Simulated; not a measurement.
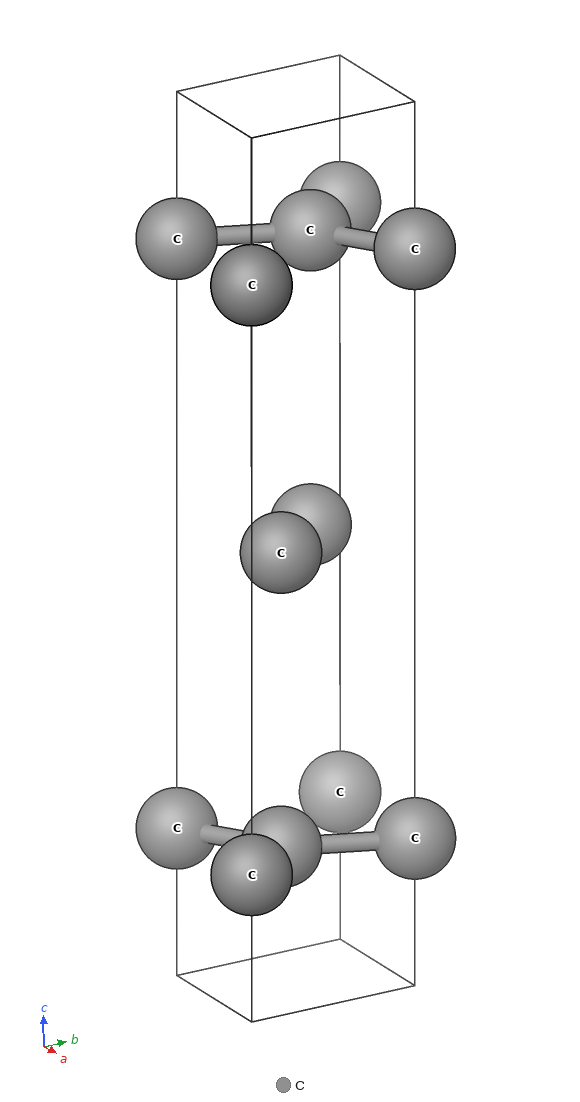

Structure drawing (ball-and-stick), viewed slightly off an axis. Thin lines show the drawn cell (a repeat of the simulation cell), with boundary atoms drawn in all their periodic places.

What can be read from this drawing?

The element is carbon. Within 0.01 Å the space group is R-3m (No. 166), rhombohedral (trigonal R). The cell holds six atoms. C is linked to three C in a trigonal planar arrangement. The bonds build C layers parallel to (001).

Origin of the cell: a structure listed in the Materials Project. It was relaxed with DFT PBE+D3(BJ), scalar-relativistic, plane waves, PAW under a constraint or pressure on the cell, so some stress remains.

At this level of theory the cell isn't at rest (compressed, at 7 GPa), so its distances can differ from those at equilibrium, the more so the softer the solid.

A run of the PBE+D3(BJ) cell relaxation behind this (2 atoms in its input) took 94 s (wall time) on one thread of Intel Xeon Platinum 8259CL (Skylake/Cascade Lake), with a peak memory of 0.41 GiB. The host was shared, so the time is rough. The program was a development build.
